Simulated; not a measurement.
## Geometry relaxation, with input and output: HBr

- system: HBr
- method: RKS PBE0-D4/def2-TZVP

Figures and captions count atoms from 1; the log counts them from 0 in places.

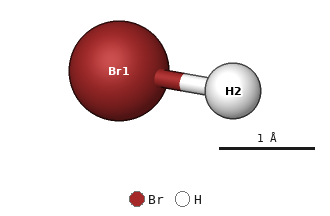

*The input geometry (ball-and-stick view, seen at an oblique angle; atoms are numbered from 1 in the order of the input).*

Bond lengths as drawn: Br–H 1.46 Å.

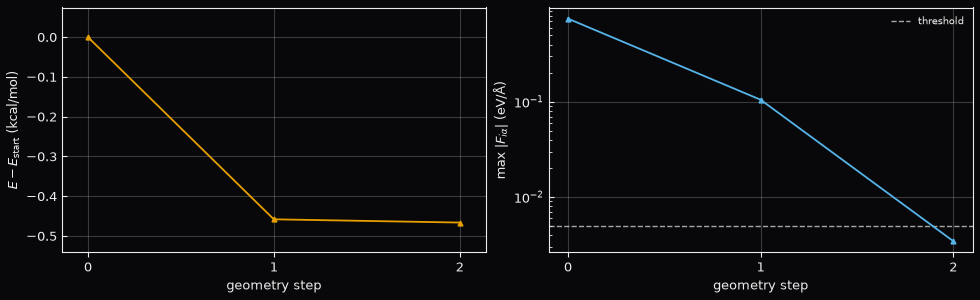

*Progress of the relaxation, step by step (the first geometry is step 0 here and step 1 in the log).*

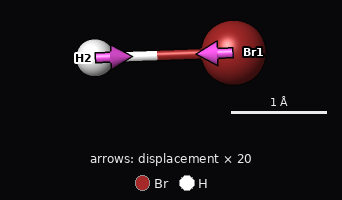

*The starting structure with the displacements as pink arrows, magnified 20 times (ball-and-stick view, seen at a tilt). The two geometries are laid on each other by the best rigid fit.*

The largest moves after the best rigid fit, 0.020 Å, are those of Br1 and H2. Largest moves by element: Br 0.020 Å, H 0.020 Å. Among the contacts that change: Br1–H2 1.461 → 1.420 Å. After 2 geometry steps the energy has fallen by 0.47 kcal/mol. Largest force component: 0.75 eV/Å at the start, 0.0034 eV/Å at the end. (Atoms are counted from 1 in the order of the input.)

The input that produced these results follows, with the program's output.

Input:
```yaml
crystal:
  periodic: [false, false, false]
  atoms:
    - {symbol: Br, position_ang: [0.251219, -1.720205, -2.453193]}
    - {symbol: H, position_ang: [0.356078, -0.814763, -1.311013]}
basis:
  gaussian: {orbitals: def2-TZVP}
hamiltonian: {xc: pbe0, dispersion: d4}
relax: {f_tol: 0.005, max_steps: 200}
```

Run as:
```bash
dft run in.yaml --threads 4 --pin off --events-out ev --progress --plain --max-ram 9574MiB
```

Output:
```
Functional definition: PBE0
  name "PBE0"
  cite "Adamo & Barone, J. Chem. Phys. 110, 6158 (1999) doi:10.1063/1.478522"
  cite "Perdew, Burke & Ernzerhof, Phys. Rev. Lett. 77, 3865 (1996) doi:10.1103/PhysRevLett.77.3865"
  parent pbe
  parameter a = 0.25
  parameter kappa = 0.804
  parameter beta = 0.06672455060314922
  exchange = (1 - a)*pbe_x(kappa = kappa, mu = beta*pi^2/3) + a*exact_x
  correlation = pbe_c(beta = beta)
457 factors; their error is unknown
mean field evaluation 1: about -70054.0040 eV, gradient 6.6e0 eV
mean field evaluation 2: about -70054.0675 eV, gradient 3.9e0 eV
mean field evaluation 4: about -70054.1124 eV, gradient 6.7e-2 eV
mean field evaluation 8: about -70054.5526 eV, gradient 4.6e-3 eV
mean field -70054.55255599 eV, -2574.4573217513 hartree, gradient 1.9e-5 eV, S^2 0.000000; 0 other end points of the search recorded, 0 dependent functions left out
the calculation of the forces begins
reference -70054.55257329 eV, -2574.4573223873 hartree; 18, 18 occupied and 36, 36 virtual orbitals, 457 factors
relax step   1: F+E_penalty+E_count = -70054.55808869 eV  Δ(F+E_penalty+E_count) = +0.000e0 eV  max|allowed force component| = 7.495e-1 eV/Å  Δτ_max = 0.0000 Å  (24 SCF iters, accepted)
these checks for a lower state are left out or cut short: starts, cluster_reference, orbital_swaps, neighbouring_geometries, increment
457 factors; their error is unknown
mean field evaluation 16: about -70054.1318 eV, gradient 4.1e-3 eV
mean field -70054.57242605 eV, -2574.4580519628 hartree, gradient 9.3e-6 eV, S^2 0.000000; 0 other end points of the search recorded, 0 dependent functions left out
the calculation of the forces begins
reference -70054.57244334 eV, -2574.4580525979 hartree; 18, 18 occupied and 36, 36 virtual orbitals, 457 factors
relax step   2: F+E_penalty+E_count = -70054.57794711 eV  Δ(F+E_penalty+E_count) = -1.986e-2 eV  max|allowed force component| = 1.053e-1 eV/Å  Δτ_max = 0.0178 Å  (28 SCF iters, accepted)
these checks for a lower state are left out or cut short: starts, cluster_reference, orbital_swaps, neighbouring_geometries, increment
457 factors; their error is unknown
mean field -70054.57278184 eV, -2574.4580650378 hartree, gradient 9.1e-6 eV, S^2 0.000000; 0 other end points of the search recorded, 0 dependent functions left out
the calculation of the forces begins
reference -70054.57279912 eV, -2574.4580656727 hartree; 18, 18 occupied and 36, 36 virtual orbitals, 457 factors
relax step   3: F+E_penalty+E_count = -70054.57830111 eV  Δ(F+E_penalty+E_count) = -3.540e-4 eV  max|allowed force component| = 3.441e-3 eV/Å  Δτ_max = 0.0027 Å  (29 SCF iters, accepted)
457 factors; their error is unknown
mean field evaluation 32: about -70054.1322 eV, gradient 1.2e-4 eV
mean field -70054.57278184 eV, -2574.4580650378 hartree, gradient 9.1e-6 eV, S^2 0.000000; 1 other end points of the search recorded, 0 dependent functions left out
the calculation of the forces begins
reference -70054.57279912 eV, -2574.4580656727 hartree; 18, 18 occupied and 36, 36 virtual orbitals, 457 factors
Total energy: -70054.57831838 eV, -2574.4582685019 hartree
Atom 0 at     0.252687    -1.707528    -2.437201 Å, force    -0.000316    -0.002728    -0.003441 eV/Å
Atom 1 at     0.354610    -0.827440    -1.327005 Å, force     0.000316     0.002728     0.003441 eV/Å
Dipole moment:     0.014231     0.122882     0.155010 e Å
```

Trajectory as extended XYZ (Å, eV, eV/Å), 3 frames, from step=1 to step=3:
```
2
Properties=species:S:1:pos:R:3:forces:R:3 step=1 energy=-70054.55809
Br    0.2512   -1.7202   -2.4532    0.0688   0.5941   0.7495
H     0.3561   -0.8148   -1.3110   -0.0688  -0.5941  -0.7495
2
Properties=species:S:1:pos:R:3:forces:R:3 step=2 energy=-70054.57795
Br    0.2525   -1.7092   -2.4393    0.0097   0.0834   0.1053
H     0.3548   -0.8258   -1.3249   -0.0097  -0.0834  -0.1053
2
Properties=species:S:1:pos:R:3:forces:R:3 step=3 energy=-70054.57830
Br    0.2527   -1.7075   -2.4372   -0.0003  -0.0027  -0.0034
H     0.3546   -0.8274   -1.3270    0.0003   0.0027   0.0034
```

Key numbers:

| quantity | value |
| --- | --- |
| outcome | converged |
| total energy | −70054.5783 eV |
| mean-field energy | −70054.5728 eV |
| dispersion energy | −0.0055 eV |
| SCF solution under orbital rotations | stable |
| largest force (length of the vector) at the end | 0.004 eV/Å |
| dipole moment | 0.95 D |
| hardware | 4 threads of Intel Xeon @ 2.50GHz, 180 GiB of memory available, shared host |
| wall time | 2.2 s (CPU time 5.7 s) |
| peak memory | 0.48 GiB |
